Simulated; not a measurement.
**BP: a normal mode against strain**

How does the energy of BP (P6_3mc, No. 186; 4 atoms in the cell) change over two coordinates at once? A grid of runs gives the map.

Method: DFT PBE, scalar-relativistic, plane waves, PAW.

1 further run of the same task is left out (set aside as unsound or not needed).

### Step 1. Starting point

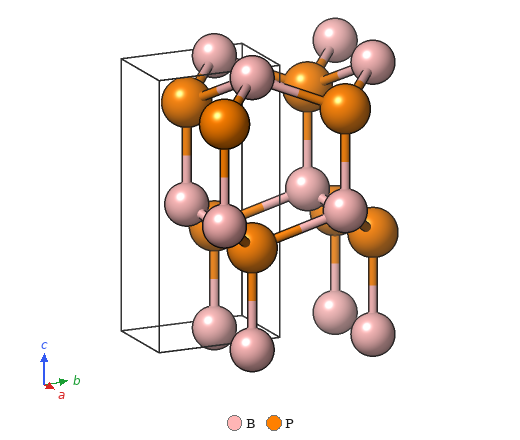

The starting structure, seen slightly off an axis (boron pink, phosphorus orange). 2×2×1 cells are drawn. Atoms on the faces are drawn again on the opposite ones.

Coordinates:

```
B P
1.0
     3.19976    0.00000    0.00000
    -1.59988    2.77107    0.00000
     0.00000    0.00000    5.30557
B P
2 2
Direct
  0.66667 0.33333 0.50038
  0.33333 0.66667 0.00038
  0.66667 0.33333 0.87462
  0.33333 0.66667 0.37462
```

It goes back to an entry of the Materials Project, which need not be the stable form.

It is the result of an earlier relaxation at this level (volume 11.76 Å³/atom; gap on the mesh: 1.08 eV).

### Step 2. Plan of the scan

The energy is mapped over a normal mode and a strain (zone-centre modes of the cell shown) (x along [1 0 0], y along [1 2 0], z along [0 0 1] of the conventional cell).

First coordinate, amplitude of mode 4 (215 cm⁻¹), largest displacement in the unstrained cell: 7 values from −0.208 Å. Second coordinate, strain +e along z and -e/2 along x and y: 7 values from −7.00 %.

Nothing else is relaxed (the pattern is fixed in fractional coordinates). Energies count from the relaxed high-symmetry cell. Points are written as (first, second).

The modes come from a phonon run on the reference cell, made beforehand.

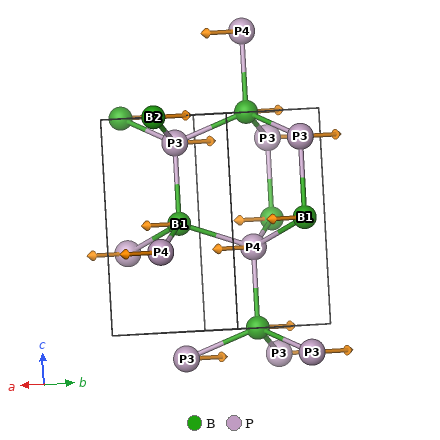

The reference structure; orange arrows give the pattern of the mode.

The patterns, per unit of each coordinate (Å):

```
atom      x1     y1     z1
  B1   0.941  0.000  0.000
  B2  -0.941  0.000  0.000
  P3  -1.000  0.000  0.000
  P4   1.000  0.000  0.000
```

Below, 7 of the grid's runs; all are launched alike.

### Step 3. Point (−0.069 Å, −2.33 %)

input.yaml

```yaml
crystal:
  lattice:
    - [3.2370359494, 0.0, 0.0]
    - [-1.6185179747, 2.8033553651, 0.0]
    - [0.0, 0.0, 5.1819480658]
  atoms:
    - { symbol: B, position: [0.6462899022, 0.3333333333, 0.5003782292] }
    - { symbol: B, position: [0.3537100978, 0.6666666667, 0.0003782292] }
    - { symbol: P, position: [0.6883245494, 0.3333333333, 0.8746217708] }
    - { symbol: P, position: [0.3116754506, 0.6666666667, 0.3746217708] }
basis:
  ecutwfc: 520.0
kpoints:
  mp_grid: { grid: [12, 12, 6] }
hamiltonian:
  xc: pbe
  pseudopotentials: { kind: paw }
scf:
  occupations: { method: gaussian, width: 0.05 }
output:
  forces: true
  stress: true
  eigenvalues: true
  write_density: true
  write_potential: true
  elf: true
  volumetric_format: npy
```

The run is started by

```bash
dft run input.yaml --threads 1 --pin off --max-ram 2048MiB --backend cpu --events-out ev --progress --plain --runs-dir out
```

What it wrote (excerpt; [...] marks lines left out):

```text
Warning: RAYON_NUM_THREADS=1 ignored (pool sized by the plan → 1); use --threads N
[...]
Pseudopotentials: kind: paw
Pseudopotential: B, paw, valence charge 3, recommended cutoff 420 eV (normal), B.paw
Pseudopotential: P, paw, valence charge 5, recommended cutoff 420 eV (normal), P.paw
Functional definition: PBE
[...]
Crystal: 4 atoms, lattice volume = 47.024 Å³
Basis set: ecut = 520 eV, 1243 PW (Γ), exchange–correlation on 50×50×80 points (8 copies of the dense FFT grid, shifted against one another)
Bands: 12, of which v1, the nominal top of the filled ones, is band 8 counted from 1 (7 counted from 0)
Symmetry: 2 space group operations
Space group: P21 (ITA 4), of the structure as read, at distance tolerance 3.6e-5 Å
k-points: 296 of 864 (time reversal used)
[...]
SCF iter   1: F=—  HF=-1824.766834 eV  |F-HF|=—  |Δ(HF+E_count)|=         —  Δρ=1.58e-3  dr2=7.00e-4  ethr=1.77e-3  ⟨swp⟩=6.1  Hψ=26200  notcnv=0
[...]
SCF iter   6: F=-1824.767410 eV  HF=-1824.767410 eV  |F-HF|=2.96e-10  |Δ(HF+E_count)|=   6.39e-9  Δρ=1.27e-6  dr2=8.03e-10  ethr=1.29e-10  ⟨swp⟩=7.1  Hψ=26296  notcnv=0
[...]
SCF converged after 6 iterations
Free energy (F): -1824.767410 eV
[...]
E sigma→0 (E₀):  -1824.767410 eV
Fermi energy:    9.968598 eV
[...]
--- Forces (eV/Å), atoms counted from 1 ---
  atom   1  B      0.10048408    -0.00564878    -0.26921202
  atom   2  B     -0.10048408     0.00564878    -0.26921202
  atom   3  P     -0.34785490    -0.00946920     0.26921166
  atom   4  P      0.34785490     0.00946920     0.26921166
[...]
--- Stress (GPa, compression-positive) ---
       -5.225108       0.248137       0.000000
        0.248137      -4.943718       0.000000
        0.000000       0.000000      10.911159
  P = ⅓ Tr σ = 0.2474 GPa (2.474 kbar)
--- Band table (eV; the first three rows and the last of 296) ---
  k-point 0: bands = ["-6.2383", "-2.7182", "0.1645", "7.1018", "7.1815", "9.1195", "9.3816", "9.5111", "11.8976", "12.0397", "12.1977", "13.3213"]
[...]
```

Wall time 55 s (1 thread of Arm Neoverse N1, shared host); peak memory 0.52 GiB.

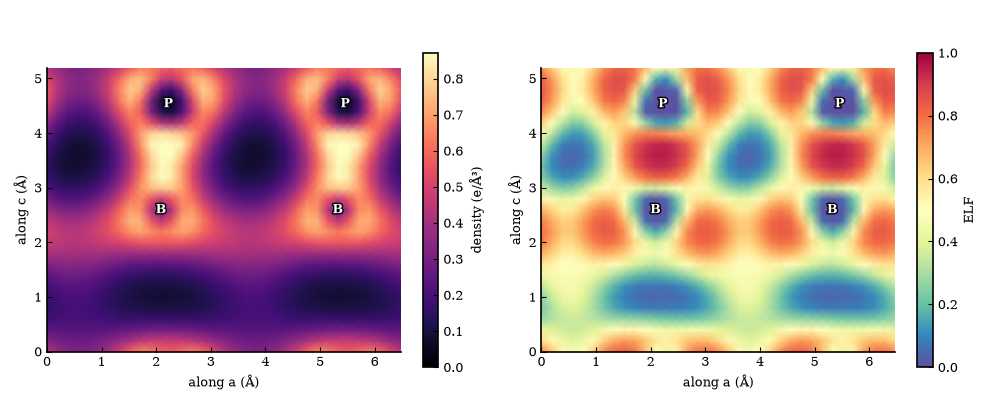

Density (left) and ELF (right) in a lattice plane of the grid's cell (edges 3.24 and 5.18 Å, at 0.333 of the third edge), which holds B and P. Only atoms in the plane are labelled; the density scale stops at 0.87 e/Å³. Both are smooth fields of the valence electrons: close to the nuclei they are not physical.

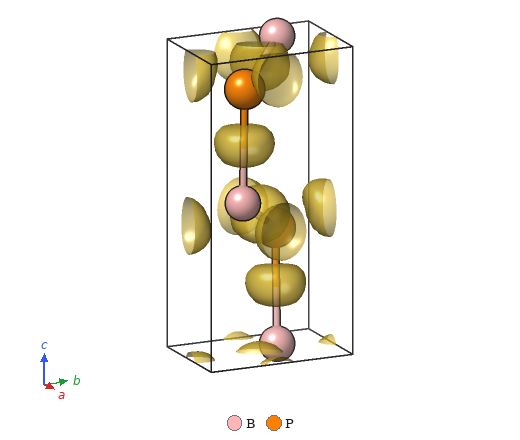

Surface of ELF = 0.85, drawn in one cell.

The highest ELF values outside the cores: 0.95 on the P–B line, 0.9 Å from P.

Energy on the map's scale: 0.09 eV.

### Step 4. Point (−0.069 Å, −7.00 %)

Edit input.yaml of step 3 so:

```diff
@@ -2,5 +2,5 @@
   lattice:
-    - [3.2370359494, 0.0, 0.0]
-    - [-1.6185179747, 2.8033553651, 0.0]
-    - [0.0, 0.0, 5.1819480658]
+    - [3.3117503164, 0.0, 0.0]
+    - [-1.6558751582, 2.868059905, 0.0]
+    - [0.0, 0.0, 4.9341780497]
   atoms:
@@ -23,5 +23 @@
   eigenvalues: true
-  write_density: true
-  write_potential: true
-  elf: true
-  volumetric_format: npy
```

The run is started by

```bash
dft run input.yaml --threads 1 --pin off --max-ram 2048MiB --backend cpu --events-out ev --progress --plain --runs-dir out
```

What it wrote (excerpt; [...] marks lines left out):

```text
[...]
SCF converged after 6 iterations
Free energy (F): -1824.284095 eV
[...]
E sigma→0 (E₀):  -1824.284095 eV
Fermi energy:    9.818786 eV
[...]
--- Forces (eV/Å), atoms counted from 1 ---
  atom   1  B      0.00708362    -0.00924056    -1.21479516
  atom   2  B     -0.00708362     0.00924056    -1.21479516
  atom   3  P     -0.26047748    -0.01635062     1.21478409
  atom   4  P      0.26047748     0.01635062     1.21478409
[...]
--- Stress (GPa, compression-positive) ---
      -14.428866       0.264679      -0.000000
        0.264679     -14.216413       0.000000
       -0.000000       0.000000      39.399619
  P = ⅓ Tr σ = 3.5848 GPa (35.848 kbar)
--- Band table (eV; the first three rows and the last of 296) ---
  k-point 0: bands = ["-6.2559", "-2.0439", "0.1571", "6.6267", "6.7236", "9.0982", "9.4715", "9.6540", "11.2151", "11.3923", "11.5870", "14.3845"]
[...]
```

Wall time 38 s (1 thread of Arm Neoverse N1, shared host); peak memory 0.53 GiB.

On the map this point reads 0.57 eV.

### Step 5. The run at (−0.069 Å, 2.33 %)

Edit input.yaml of step 4 so:

```diff
@@ -2,5 +2,5 @@
   lattice:
-    - [3.3117503164, 0.0, 0.0]
-    - [-1.6558751582, 2.868059905, 0.0]
-    - [0.0, 0.0, 4.9341780497]
+    - [3.1624815703, 0.0, 0.0]
+    - [-1.5812407851, 2.7387893789, 0.0]
+    - [0.0, 0.0, 5.429187525]
   atoms:
```

The run is started by

```bash
dft run input.yaml --threads 1 --pin off --max-ram 2048MiB --backend cpu --events-out ev --progress --plain --runs-dir out
```

What it wrote (excerpt; [...] marks lines left out):

```text
Warning: RAYON_NUM_THREADS=1 ignored (pool sized by the plan → 1); use --threads N
[...]
Pseudopotentials: kind: paw
Pseudopotential: B, paw, valence charge 3, recommended cutoff 420 eV (normal), B.paw
Pseudopotential: P, paw, valence charge 5, recommended cutoff 420 eV (normal), P.paw
Functional definition: PBE
[...]
Crystal: 4 atoms, lattice volume = 47.024 Å³
Basis set: ecut = 520 eV, 1275 PW (Γ), exchange–correlation on 48×48×90 points (8 copies of the dense FFT grid, shifted against one another)
Bands: 12, of which v1, the nominal top of the filled ones, is band 8 counted from 1 (7 counted from 0)
Symmetry: 2 space group operations
Space group: P21 (ITA 4), of the structure as read, at distance tolerance 3.6e-5 Å
k-points: 296 of 864 (time reversal used)
[...]
SCF iter   1: F=—  HF=-1824.767138 eV  |F-HF|=—  |Δ(HF+E_count)|=         —  Δρ=1.77e-3  dr2=9.39e-4  ethr=1.77e-3  ⟨swp⟩=6.1  Hψ=26174  notcnv=0
[...]
SCF iter   6: F=-1824.767822 eV  HF=-1824.767822 eV  |F-HF|=2.50e-10  |Δ(HF+E_count)|=   1.13e-8  Δρ=9.62e-7  dr2=3.19e-10  ethr=9.31e-11  ⟨swp⟩=3.2  Hψ=17778  notcnv=0
[...]
SCF converged after 6 iterations
Free energy (F): -1824.767822 eV
[...]
E sigma→0 (E₀):  -1824.767822 eV
Fermi energy:    9.993974 eV
[...]
--- Forces (eV/Å), atoms counted from 1 ---
  atom   1  B      0.13528301    -0.00404409     0.21898376
  atom   2  B     -0.13528301     0.00404409     0.21898376
  atom   3  P     -0.37777221    -0.00588610    -0.21897829
  atom   4  P      0.37777221     0.00588610    -0.21897829
[...]
--- Stress (GPa, compression-positive) ---
        5.098986       0.269923       0.000000
        0.269923       5.384221       0.000000
        0.000000       0.000000      -9.882164
  P = ⅓ Tr σ = 0.2003 GPa (2.003 kbar)
--- Band table (eV; the first three rows and the last of 296) ---
  k-point 0: bands = ["-6.2427", "-3.3325", "0.2117", "7.5964", "7.6624", "8.9929", "9.3849", "9.4928", "11.9816", "12.4478", "12.5772", "13.2160"]
[...]
```

It took 40 s on 1 thread of Arm Neoverse N1, shared host; peak memory 0.53 GiB.

Energy on the map's scale: 0.09 eV.

### Step 6. The run at (−0.069 Å, 7.00 %)

Edit input.yaml of step 5 so:

```diff
@@ -2,5 +2,5 @@
   lattice:
-    - [3.1624815703, 0.0, 0.0]
-    - [-1.5812407851, 2.7387893789, 0.0]
-    - [0.0, 0.0, 5.429187525]
+    - [3.0877672032, 0.0, 0.0]
+    - [-1.5438836016, 2.674084839, 0.0]
+    - [0.0, 0.0, 5.6769575411]
   atoms:
```

The run is started by

```bash
dft run input.yaml --threads 1 --pin off --max-ram 2048MiB --backend cpu --events-out ev --progress --plain --runs-dir out
```

What it wrote (excerpt; [...] marks lines left out):

```text
Warning: RAYON_NUM_THREADS=1 ignored (pool sized by the plan → 1); use --threads N
[...]
Pseudopotentials: kind: paw
Pseudopotential: B, paw, valence charge 3, recommended cutoff 420 eV (normal), B.paw
Pseudopotential: P, paw, valence charge 5, recommended cutoff 420 eV (normal), P.paw
Functional definition: PBE
[...]
Crystal: 4 atoms, lattice volume = 46.874 Å³
Basis set: ecut = 520 eV, 1269 PW (Γ), exchange–correlation on 48×48×90 points (8 copies of the dense FFT grid, shifted against one another)
Bands: 12, of which v1, the nominal top of the filled ones, is band 8 counted from 1 (7 counted from 0)
Symmetry: 2 space group operations
Space group: P21 (ITA 4), of the structure as read, at distance tolerance 3.6e-5 Å
k-points: 296 of 864 (time reversal used)
[...]
SCF iter   1: F=—  HF=-1824.382244 eV  |F-HF|=—  |Δ(HF+E_count)|=         —  Δρ=2.00e-3  dr2=1.44e-3  ethr=1.77e-3  ⟨swp⟩=6.1  Hψ=26137  notcnv=0
[...]
SCF iter   6: F=-1824.383046 eV  HF=-1824.383046 eV  |F-HF|=1.86e-9  |Δ(HF+E_count)|=   2.25e-8  Δρ=2.43e-6  dr2=1.56e-9  ethr=4.85e-10  ⟨swp⟩=4.1  Hψ=19072  notcnv=0
[...]
SCF converged after 6 iterations
Free energy (F): -1824.383046 eV
[...]
E sigma→0 (E₀):  -1824.383046 eV
Fermi energy:    10.039360 eV
[...]
--- Forces (eV/Å), atoms counted from 1 ---
  atom   1  B      0.13704719    -0.00330194     0.39645866
  atom   2  B     -0.13704719     0.00330194     0.39645866
  atom   3  P     -0.37775617    -0.00398888    -0.39644587
  atom   4  P      0.37775617     0.00398888    -0.39644587
[...]
--- Stress (GPa, compression-positive) ---
       16.580162       0.324609       0.000000
        0.324609      16.841650       0.000000
        0.000000       0.000000     -24.865125
  P = ⅓ Tr σ = 2.8522 GPa (28.522 kbar)
--- Band table (eV; the first three rows and the last of 296) ---
  k-point 0: bands = ["-6.2702", "-3.8856", "0.2753", "8.1219", "8.1773", "8.7413", "9.5030", "9.5990", "10.6723", "13.0396", "13.1537", "14.2940"]
[...]
```

Wall time 40 s (1 thread of Arm Neoverse N1, shared host); peak memory 0.53 GiB.

Energy on the map's scale: 0.47 eV.

[end of part 1 of 2]
